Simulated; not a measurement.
System: TeO₂, space group P4_12_12 (No. 92).

Starting cell:
```
CELL_PARAMETERS angstrom
4.84451 0.00000 0.00000
0.00000 4.84451 0.00000
0.00000 0.00000 7.70394
ATOMIC_POSITIONS crystal
Te 0.02991 0.02991 0.00000
Te 0.47009 0.52991 0.25000
Te 0.97009 0.97009 0.50000
Te 0.52991 0.47009 0.75000
O 0.13891 0.26192 0.18400
O 0.23808 0.63891 0.43400
O 0.86109 0.73808 0.68400
O 0.76192 0.36109 0.93400
O 0.63891 0.23808 0.56600
O 0.73808 0.86109 0.31600
O 0.36109 0.76192 0.06600
O 0.26192 0.13891 0.81600
```

Method: Born effective charges by linear response at the zone centre, in units of the proton charge, Cartesian axes of the given cell; DFT, r2SCAN, plane waves, PAW. Level: r2SCAN, no spin polarisation.

periodic directions 3; potentials PAW; wave cutoff 500 eV; k mesh 4×4×4.

Describe the result: the mean Born effective charge of each atom. The cases: Te 1; Te 2; Te 3; Te 4; O 1; O 2; O 3; O 4; O 5; O 6; O 7; O 8.

Te 1, Te 2, Te 3 and Te 4 share the largest size, 4.83 e, and the charges add up to 0.00 e. O 1, O 2, O 3, O 4, O 5, O 6, O 7 and O 8 are equally anisotropic; for O 1: its diagonal components run from −2.61 to −2.04 e.

| atom | mean Born effective charge (e) | Born charge xx (e) | Born charge zz (e) |
| --- | --- | --- | --- |
| Te 1 | 4.83 | 4.657 | 5.182 |
| Te 2 | 4.83 | 4.657 | 5.182 |
| Te 3 | 4.83 | 4.657 | 5.182 |
| Te 4 | 4.83 | 4.657 | 5.182 |
| O 1 | −2.42 | −2.044 | −2.591 |
| O 2 | −2.42 | −2.614 | −2.591 |
| O 3 | −2.42 | −2.044 | −2.591 |
| O 4 | −2.42 | −2.614 | −2.591 |
| O 5 | −2.42 | −2.044 | −2.591 |
| O 6 | −2.42 | −2.614 | −2.591 |
| O 7 | −2.42 | −2.044 | −2.591 |
| O 8 | −2.42 | −2.614 | −2.591 |

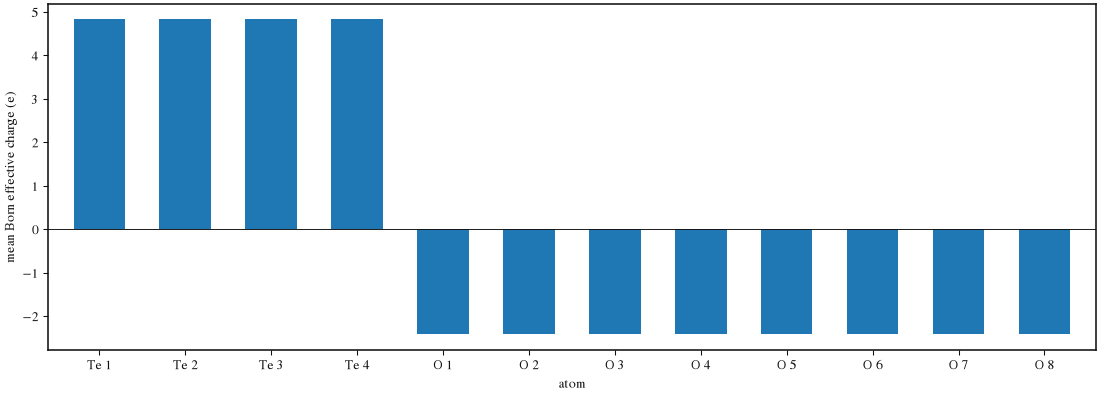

Time and hardware: the run behind this (12 atoms in its input) took 3.4 min of wall time on 4 threads of Arm Neoverse V1, with a peak memory of 3.3 GiB. Command: `dft run input.yaml --threads 4 --pin off --max-ram 7372MiB --backend cpu --events-out ev --progress --plain --runs-dir out`. The host was shared, so the time is rough. The program was a development build.
